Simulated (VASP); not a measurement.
# Mesh, vacuum, cutoff and functional for a few sheets of MgI2, part 2 of 5

How far does the level below the vacuum of a few sheets of MgI2 depend on the numerical settings, and how far on the functional?

VASP 6.6.1, plane waves and PAW; the level of theory is named at each step.

So far, highest filled level below the vacuum (eV): step 2 (the base run) 6.30; step 3 (another mesh, mesh points along a 3, k-mesh 3×3×1) 6.27.

### Step 4. Another mesh, mesh points along a 6, k-mesh 6×6×1

Level of this step: PBE; plane waves and PAW (I, Mg) (VASP).

File INCAR:

```
SYSTEM = MgI2
PREC = Normal
ENCUT = 350
EDIFF = 1E-06
NELM = 120
ISMEAR = 0
SIGMA = 0.05
LREAL = .FALSE.
ALGO = Normal
GGA = PE
NBANDS = 22
LORBIT = 11
LWAVE = .FALSE.
LCHARG = .FALSE.
KPAR = 4
LASPH = .TRUE.
IDIPOL = 3
LDIPOL = .TRUE.
DIPOL = 0.5 0.5 0.5
LVHAR = .TRUE.
LVACPOTAV = .TRUE.
```

File POSCAR:

```
MgI2
1.0
    4.1400000000      0.0000000000      0.0000000000
   -2.0700000000      3.5853451720      0.0000000000
    0.0000000000      0.0000000000     25.3200000000
I Mg
4 2
Direct
    0.3333333330      0.6666666670      0.7037914690
    0.6666666670      0.3333333330      0.5679304900
    0.3333333330      0.6666666670      0.4320695100
    0.6666666670      0.3333333330      0.2962085310
    0.0000000000      0.0000000000      0.6358609790
    0.0000000000      0.0000000000      0.3641390210
```

File KPOINTS:

```
Automatic mesh
0
Gamma
6 6 1
0 0 0
```

The projector-augmented-wave data sets are I and Mg (PBE family, release 64).

Command:

```console
$ mpirun -np 4 vasp_std
```

What it wrote:

```text
[... set-up lines as in an earlier step ...]
 entering main loop
       N       E                     dE             d eps       ncg     rms          rms(c)
DAV:   1     0.188133068394E+03    0.18813E+03   -0.82902E+03   308   0.782E+02
DAV:   2     0.714590482857E+01   -0.18099E+03   -0.17420E+03   486   0.152E+02
DAV:   3    -0.148466067288E+02   -0.21993E+02   -0.21868E+02   380   0.609E+01
DAV:   4    -0.157158430311E+02   -0.86924E+00   -0.86866E+00   442   0.150E+01
[...]
DAV:  19    -0.154019055544E+02   -0.32611E-05   -0.32397E-08   232   0.847E-04    0.269E-03
DAV:  20    -0.154019090304E+02   -0.34760E-05   -0.65347E-08   238   0.963E-04    0.336E-04
DAV:  21    -0.154019097494E+02   -0.71910E-06   -0.16132E-08   214   0.510E-04
 [... a notice as in an earlier step ...]

   1 F= -.15401910E+02 E0= -.15401910E+02  d E =-.183446E-13
```

It took 13 s on 4 MPI ranks of Intel Xeon 6975P-C (Granite Rapids), shared host; peak memory 0.84 GiB.

From OUTCAR (step 4):

```text
  Total        0.8661823      0.8661823     -0.3145801      0.0000000      0.0000000     -0.0000000
  in kB        3.6925372      3.6925372     -1.3410558      0.0000000      0.0000000     -0.0000000
  external PRESSURE =       2.0146729 kB  Pullay stress =       0.0000000 kB

 POSITION                                       TOTAL-FORCE (eV/Angst)
 -----------------------------------------------------------------------------------
     -0.00000      2.39023     17.82000        -0.000000      0.000000     -0.124657
      2.07000      1.19512     14.38000        -0.000000      0.000000      0.255972
     -0.00000      2.39023     10.94000         0.000000      0.000000     -0.255972
      2.07000      1.19512      7.50000         0.000000     -0.000000      0.124657
      0.00000      0.00000     16.10000         0.000000     -0.000000      0.015714
      0.00000      0.00000      9.22000         0.000000      0.000000     -0.015714
 -----------------------------------------------------------------------------------
    total drift:                                0.000000     -0.000000      0.000000

  FREE ENERGIE OF THE ION-ELECTRON SYSTEM (eV)
  ---------------------------------------------------
  free  energy   TOTEN  =       -15.4019097494 eV

  energy  without entropy=      -15.4019097494  energy(sigma->0) =      -15.40190975

[... 1 part as in an earlier step ...]

[... 2 further parts left out ...]
[key lines of the parts left out:]
E-fermi :  -1.3601
```

Against the base run its depth below the vacuum changes by -0.00 eV and the energy by +0.4 meV an atom.

### Step 5. Another mesh, mesh points along a 12, k-mesh 12×12×1

INCAR is that of step 4.

POSCAR is that of step 4.

File KPOINTS:

```
Automatic mesh
0
Gamma
12 12 1
0 0 0
```

Command:

```console
$ mpirun -np 4 vasp_std
```

What it wrote:

```text
[... set-up lines as in an earlier step ...]
 entering main loop
       N       E                     dE             d eps       ncg     rms          rms(c)
DAV:   1     0.188373988717E+03    0.18837E+03   -0.84618E+03   836   0.785E+02
DAV:   2     0.784764693740E+01   -0.18053E+03   -0.17305E+03  1244   0.154E+02
DAV:   3    -0.148048526206E+02   -0.22652E+02   -0.22560E+02  1058   0.614E+01
DAV:   4    -0.157170046521E+02   -0.91215E+00   -0.91171E+00  1198   0.153E+01
[...]
DAV:  19    -0.154043441194E+02   -0.31798E-05   -0.31936E-08   640   0.836E-04    0.278E-03
DAV:  20    -0.154043475738E+02   -0.34545E-05   -0.60948E-08   628   0.924E-04    0.277E-04
DAV:  21    -0.154043483529E+02   -0.77902E-06   -0.19777E-08   640   0.550E-04
 [... a notice as in an earlier step ...]

   1 F= -.15404348E+02 E0= -.15404348E+02  d E =-.822553E-14
```

Elapsed: 16 s, on 4 MPI ranks; peak memory 1 GiB.

From OUTCAR (step 5):

```text
  Total        0.8471613      0.8471613     -0.3105851      0.0000000      0.0000000      0.0000000
  in kB        3.6114508      3.6114508     -1.3240250      0.0000000      0.0000000      0.0000000
  external PRESSURE =       1.9662922 kB  Pullay stress =       0.0000000 kB

 POSITION                                       TOTAL-FORCE (eV/Angst)
 -----------------------------------------------------------------------------------
     -0.00000      2.39023     17.82000        -0.000000     -0.000000     -0.124113
      2.07000      1.19512     14.38000        -0.000000     -0.000000      0.255479
     -0.00000      2.39023     10.94000         0.000000     -0.000000     -0.255479
      2.07000      1.19512      7.50000         0.000000      0.000000      0.124113
      0.00000      0.00000     16.10000        -0.000000     -0.000000      0.015757
      0.00000      0.00000      9.22000        -0.000000      0.000000     -0.015757
 -----------------------------------------------------------------------------------
    total drift:                                0.000000     -0.000000      0.000000

  FREE ENERGIE OF THE ION-ELECTRON SYSTEM (eV)
  ---------------------------------------------------
  free  energy   TOTEN  =       -15.4043483529 eV

  energy  without entropy=      -15.4043483529  energy(sigma->0) =      -15.40434835

[... 1 part as in an earlier step ...]

[... 2 further parts left out ...]
[key lines of the parts left out:]
E-fermi :  -1.3627
```

Against the base run its depth below the vacuum changes by +0.00 eV and the energy by -0.0 meV an atom.

### Step 6. Comparing the runs

Times are for 4 MPI ranks of Intel Xeon 6975P-C (Granite Rapids), shared host. Results by setting:

| no. | mesh points along a | highest filled level below the vacuum (eV) | energy at zero smearing (eV) | time | memory (GiB) |
| --- | --- | --- | --- | --- | --- |
| 1 | 3 | 6.268 | -15.12 | 7.4 s | 0.49 |
| 2 | 6 | 6.301 | -15.40 | 13 s | 0.84 |
| 3 | 12 | 6.302 | -15.40 | 16 s | 1.0 |

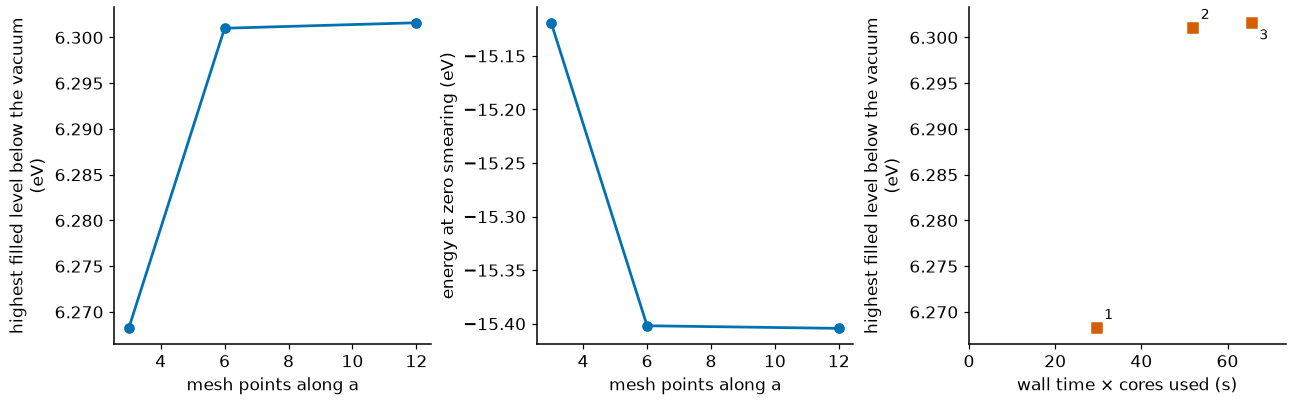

The series as plots; the last panel sets the first result against cost, with the runs numbered as in the table.

### Step 7. Another vacuum, vacuum width 5

Too little vacuum lets the faces of neighbouring images overlap, and too much only costs plane waves.

INCAR is that of step 5.

File POSCAR:

```
MgI2
1.0
    4.1400000000      0.0000000000      0.0000000000
   -2.0700000000      3.5853451720      0.0000000000
    0.0000000000      0.0000000000     15.3199999902
I Mg
4 2
Direct
    0.3333333330      0.6666666670      0.8368146213
    0.6666666670      0.3333333330      0.6122715410
    0.3333333330      0.6666666670      0.3877284590
    0.6666666670      0.3333333330      0.1631853787
    0.0000000000      0.0000000000      0.7245430803
    0.0000000000      0.0000000000      0.2754569197
```

File KPOINTS:

```
Automatic mesh
0
Gamma
9 9 1
0 0 0
```

Command:

```console
$ mpirun -np 4 vasp_std
```

What it wrote:

```text
[... set-up lines as in an earlier step ...]
 entering main loop
       N       E                     dE             d eps       ncg     rms          rms(c)
DAV:   1     0.154825491527E+03    0.15483E+03   -0.91075E+03   528   0.831E+02
DAV:   2    -0.161821223537E+01   -0.15644E+03   -0.15070E+03   778   0.154E+02
DAV:   3    -0.153378411393E+02   -0.13720E+02   -0.13673E+02   660   0.521E+01
DAV:   4    -0.157298916943E+02   -0.39205E+00   -0.39182E+00   768   0.106E+01
DAV:   5    -0.157337813831E+02   -0.38897E-02   -0.38894E-02   648   0.124E+00    0.558E+00
DAV:   6    -0.154634094984E+02    0.27037E+00   -0.34794E-01   618   0.239E+00    0.391E+00
DAV:   7    -0.154205156352E+02    0.42894E-01   -0.41793E-01   576   0.271E+00    0.827E-01
DAV:   8    -0.154080279510E+02    0.12488E-01   -0.50407E-02   612   0.976E-01    0.457E-01
DAV:   9    -0.154084890248E+02   -0.46107E-03   -0.46900E-03   648   0.355E-01    0.309E-01
DAV:  10    -0.154083778395E+02    0.11119E-03   -0.32231E-04   630   0.115E-01    0.862E-02
DAV:  11    -0.154083874693E+02   -0.96298E-05   -0.91262E-05   636   0.413E-02    0.752E-02
DAV:  12    -0.154083875120E+02   -0.42693E-07   -0.13209E-05   642   0.179E-02    0.390E-02
DAV:  13    -0.154083876874E+02   -0.17535E-06   -0.94414E-07   444   0.451E-03
 -----------------------------------------------------------------------------
|                                                                             |
|           W    W    AA    RRRRR   N    N  II  N    N   GGGG   !!!           |
|           W    W   A  A   R    R  NN   N  II  NN   N  G    G  !!!           |
|           W    W  A    A  R    R  N N  N  II  N N  N  G       !!!           |
|           W WW W  AAAAAA  RRRRR   N  N N  II  N  N N  G  GGG   !            |
|           WW  WW  A    A  R   R   N   NN  II  N   NN  G    G                |
|           W    W  A    A  R    R  N    N  II  N    N   GGGG   !!!           |
|                                                                             |
|     The minimum charge density times volume of the cell along the axis      |
|     of the dipole correction is larger 1E-1, which could mean that your     |
|     workfunction is not accurate as there is no field free region in        |
|     your cell. Please consider either increasing the size of your cell      |
|     along the dipole correction (vacuum dimension) or perhaps               |
|     increasing the precision of your calculation.                           |
|                                                                             |
 -----------------------------------------------------------------------------

 [... a notice as in an earlier step ...]

   1 F= -.15408388E+02 E0= -.15408388E+02  d E =-.881019E-15
 -----------------------------------------------------------------------------
|                                                                             |
|           W    W    AA    RRRRR   N    N  II  N    N   GGGG   !!!           |
|           W    W   A  A   R    R  NN   N  II  NN   N  G    G  !!!           |
|           W    W  A    A  R    R  N N  N  II  N N  N  G       !!!           |
|           W WW W  AAAAAA  RRRRR   N  N N  II  N  N N  G  GGG   !            |
|           WW  WW  A    A  R   R   N   NN  II  N   NN  G    G                |
|           W    W  A    A  R    R  N    N  II  N    N   GGGG   !!!           |
|                                                                             |
|     The minimum charge density times volume of the cell along the axis      |
|     of the dipole correction is larger 1E-1, which could mean that your     |
|     workfunction is not accurate as there is no field free region in        |
|     your cell. Please consider either increasing the size of your cell      |
|     along the dipole correction (vacuum dimension) or perhaps               |
|     increasing the precision of your calculation.                           |
|                                                                             |
 -----------------------------------------------------------------------------

 [... a notice as in an earlier step ...]
```

The job ended after 7.2 s (4 MPI ranks; peak memory 0.69 GiB; 26 s of CPU time).

OUTCAR, selected parts (step 7):

```text
   ENCUT  =  350.0 eV  25.72 Ry    5.07 a.u.   6.32  6.32 23.37*2*pi/ulx,y,z

   NELECT =      32.0000    total number of electrons

 dipolmoment           0.000000      0.000000     -0.000000 electrons x Angstroem

 E-fermi :   1.7122

 k-point     1 :       0.0000    0.0000    0.0000
  band No.  band energies     occupation
    ...
     12       1.2059      2.00000
     13       1.3915      2.00000
     14       1.3915      2.00000
     15       1.4505      2.00000
     16       1.4505      2.00000
     17       5.1156      0.00000
     18       5.9516      0.00000
     19       6.3506      0.00000
     20       6.3648      0.00000
     21       7.9267      0.00000
    ...

  Total        0.8418736      0.8418736     -0.3443898     -0.0000000      0.0000000     -0.0000000
  in kB        5.9315391      5.9315391     -2.4264469     -0.0000000      0.0000000     -0.0000000
  external PRESSURE =       3.1455438 kB  Pullay stress =       0.0000000 kB

 POSITION                                       TOTAL-FORCE (eV/Angst)
 -----------------------------------------------------------------------------------
     -0.00000      2.39023     12.82000        -0.000000      0.000000     -0.120303
      2.07000      1.19512      9.38000        -0.000000      0.000000      0.255535
     -0.00000      2.39023      5.94000         0.000000      0.000000     -0.255535
      2.07000      1.19512      2.50000         0.000000     -0.000000      0.120303
      0.00000      0.00000     11.10000         0.000000      0.000000      0.015718
      0.00000      0.00000      4.22000        -0.000000      0.000000     -0.015718
 -----------------------------------------------------------------------------------
    total drift:                               -0.000000      0.000000     -0.000000

  FREE ENERGIE OF THE ION-ELECTRON SYSTEM (eV)
  ---------------------------------------------------
  free  energy   TOTEN  =       -15.4083876874 eV

  energy  without entropy=      -15.4083876874  energy(sigma->0) =      -15.40838769

[... 2 parts as in an earlier step ...]

[... 14 further parts left out ...]
```

Numbers from this step:

```
electronic cycles              : 13
free energy (TOTEN)            : -15.41 eV
Fermi energy                   : 1.712 eV
gap on the k-mesh              : 3.529 eV
least direct gap on the k-mesh : 3.665 eV
```

Force by atom:

| atom | x (eV/Å) | y (eV/Å) | z (eV/Å) | size |
| --- | --- | --- | --- | --- |
| I1 | 0.000 | 0.000 | -0.120 | 0.120 |
| I2 | 0.000 | 0.000 | 0.256 | 0.256 |
| I3 | 0.000 | 0.000 | -0.256 | 0.256 |
| I4 | 0.000 | 0.000 | 0.120 | 0.120 |
| Mg5 | 0.000 | 0.000 | 0.016 | 0.016 |
| Mg6 | 0.000 | 0.000 | -0.016 | 0.016 |

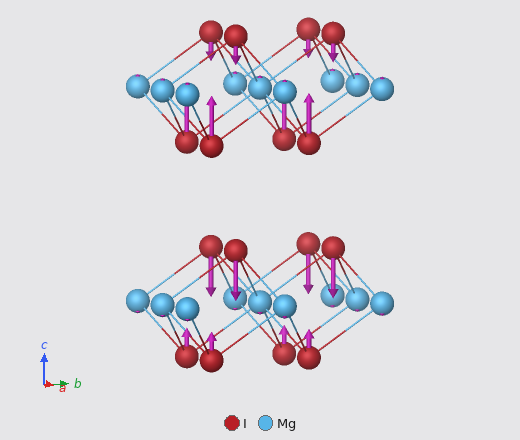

Force as arrows, the longest 0.256 eV/Å. 2×2×1 cells are drawn. Some periodic images of atoms are drawn too.

The program found no flat vacuum in this gap and printed no vacuum level, so no level below the vacuum can be given.

### Step 8. Another vacuum, vacuum width 8

INCAR is that of step 7.

File POSCAR:

```
MgI2
1.0
    4.1400000000      0.0000000000      0.0000000000
   -2.0700000000      3.5853451720      0.0000000000
    0.0000000000      0.0000000000     18.3199999902
I Mg
4 2
Direct
    0.3333333330      0.6666666670      0.7816593885
    0.6666666670      0.3333333330      0.5938864633
    0.3333333330      0.6666666670      0.4061135367
    0.6666666670      0.3333333330      0.2183406115
    0.0000000000      0.0000000000      0.6877729252
    0.0000000000      0.0000000000      0.3122270748
```

KPOINTS is that of step 7.

Command:

```console
$ mpirun -np 4 vasp_std
```

What it wrote:

```text
[... set-up lines as in an earlier step ...]
 entering main loop
       N       E                     dE             d eps       ncg     rms          rms(c)
DAV:   1     0.161669419839E+03    0.16167E+03   -0.88308E+03   528   0.816E+02
DAV:   2     0.855616307923E+00   -0.16081E+03   -0.15424E+03   784   0.152E+02
DAV:   3    -0.151728239540E+02   -0.16028E+02   -0.15977E+02   666   0.552E+01
DAV:   4    -0.157227912202E+02   -0.54997E+00   -0.54973E+00   750   0.122E+01
[...]
DAV:  13    -0.154035413072E+02   -0.37225E-05   -0.17944E-06   484   0.645E-03    0.596E-03
DAV:  14    -0.154035479381E+02   -0.66309E-05   -0.44521E-06   590   0.986E-03    0.276E-02
DAV:  15    -0.154035474965E+02    0.44151E-06   -0.56875E-07   456   0.381E-03
 [... a notice as in an earlier step ...]

   1 F= -.15403547E+02 E0= -.15403547E+02  d E =-.258154E-12
 [... a notice as in an earlier step ...]
```

Wall time 8.8 s (4 MPI ranks); peak memory 0.76 GiB; 32 s of CPU time.

OUTCAR, selected parts (step 8):

```text
  Total        0.8596366      0.8596366     -0.2988161      0.0000000      0.0000000      0.0000000
  in kB        5.0648743      5.0648743     -1.7605880      0.0000000      0.0000000      0.0000000
  external PRESSURE =       2.7897202 kB  Pullay stress =       0.0000000 kB

 POSITION                                       TOTAL-FORCE (eV/Angst)
 -----------------------------------------------------------------------------------
     -0.00000      2.39023     14.32000         0.000000     -0.000000     -0.123729
      2.07000      1.19512     10.88000         0.000000     -0.000000      0.255509
     -0.00000      2.39023      7.44000        -0.000000      0.000000     -0.255509
      2.07000      1.19512      4.00000         0.000000      0.000000      0.123729
      0.00000      0.00000     12.60000         0.000000     -0.000000      0.016201
      0.00000      0.00000      5.72000        -0.000000      0.000000     -0.016201
 -----------------------------------------------------------------------------------
    total drift:                                0.000000     -0.000000     -0.000000

  FREE ENERGIE OF THE ION-ELECTRON SYSTEM (eV)
  ---------------------------------------------------
  free  energy   TOTEN  =       -15.4035474965 eV

  energy  without entropy=      -15.4035474965  energy(sigma->0) =      -15.40354750

[... 1 part as in an earlier step ...]

[... 2 further parts left out ...]
[key lines of the parts left out:]
E-fermi :   0.4129
```

The program found no flat vacuum in this gap and printed no vacuum level, so no level below the vacuum can be given.

### Step 9. Another vacuum, vacuum width 24

INCAR is that of step 8.

File POSCAR:

```
MgI2
1.0
    4.1400000000      0.0000000000      0.0000000000
   -2.0700000000      3.5853451720      0.0000000000
    0.0000000000      0.0000000000     34.3199999902
I Mg
4 2
Direct
    0.3333333330      0.6666666670      0.6503496502
    0.6666666670      0.3333333330      0.5501165503
    0.3333333330      0.6666666670      0.4498834497
    0.6666666670      0.3333333330      0.3496503498
    0.0000000000      0.0000000000      0.6002330999
    0.0000000000      0.0000000000      0.3997669001
```

KPOINTS is that of step 8.

Command:

```console
$ mpirun -np 4 vasp_std
```

What it wrote:

```text
[... set-up lines as in an earlier step ...]
 entering main loop
       N       E                     dE             d eps       ncg     rms          rms(c)
DAV:   1     0.203838606701E+03    0.20384E+03   -0.79235E+03   528   0.752E+02
DAV:   2     0.128330801231E+02   -0.19101E+03   -0.18284E+03   842   0.149E+02
DAV:   3    -0.146135856721E+02   -0.27447E+02   -0.27310E+02   648   0.647E+01
DAV:   4    -0.157115355394E+02   -0.10979E+01   -0.10969E+01   740   0.166E+01
[...]
DAV:  19    -0.154047849647E+02   -0.28107E-05   -0.29857E-08   420   0.779E-04    0.210E-03
DAV:  20    -0.154047893006E+02   -0.43359E-05   -0.62978E-08   414   0.883E-04    0.386E-04
DAV:  21    -0.154047901869E+02   -0.88625E-06   -0.14009E-08   420   0.471E-04
 [... a notice as in an earlier step ...]

   1 F= -.15404790E+02 E0= -.15404790E+02  d E =-.551937E-12
```

It took 20 s on 4 MPI ranks; peak memory 1.1 GiB; 76 s of CPU time.

OUTCAR, selected parts (step 9):

```text
  Total        0.8465674      0.8465674     -0.3087785      0.0000000      0.0000000      0.0000000
  in kB        2.6625239      2.6625239     -0.9711337      0.0000000      0.0000000      0.0000000
  external PRESSURE =       1.4513047 kB  Pullay stress =       0.0000000 kB

 POSITION                                       TOTAL-FORCE (eV/Angst)
 -----------------------------------------------------------------------------------
     -0.00000      2.39023     22.32000        -0.000000      0.000000     -0.123565
      2.07000      1.19512     18.88000         0.000000     -0.000000      0.255157
     -0.00000      2.39023     15.44000        -0.000000      0.000000     -0.255157
      2.07000      1.19512     12.00000        -0.000000     -0.000000      0.123565
      0.00000      0.00000     20.60000        -0.000000      0.000000      0.015769
      0.00000      0.00000     13.72000        -0.000000     -0.000000     -0.015769
 -----------------------------------------------------------------------------------
    total drift:                                0.000000      0.000000      0.000000

  FREE ENERGIE OF THE ION-ELECTRON SYSTEM (eV)
  ---------------------------------------------------
  free  energy   TOTEN  =       -15.4047901869 eV

  energy  without entropy=      -15.4047901869  energy(sigma->0) =      -15.40479019

[... 1 part as in an earlier step ...]

[... 2 further parts left out ...]
[key lines of the parts left out:]
E-fermi :  -2.6127
```

Against the base run its depth below the vacuum changes by +0.00 eV and the energy by -0.1 meV an atom.

[end of part 2 of 5]

[Lines on the potential files, build, host, timing and source positions are cut from VASP's logs without a mark.]

[Logs are printed without paths, hosts, clocks, repeated set-up lines and the standing remarks that a program may print on its own settings, such as how far it seeks lower states.]

[Hosts, paths, dates, database ids (printed as entryN), source tags and the programs' standing remarks are cut or masked in the printed files.]

[Runs that stopped without an error message from VASP are left out.]

[In band tables of VASP the shares of atoms and orbitals are scaled to a sum of 1 inside the atoms' spheres.]
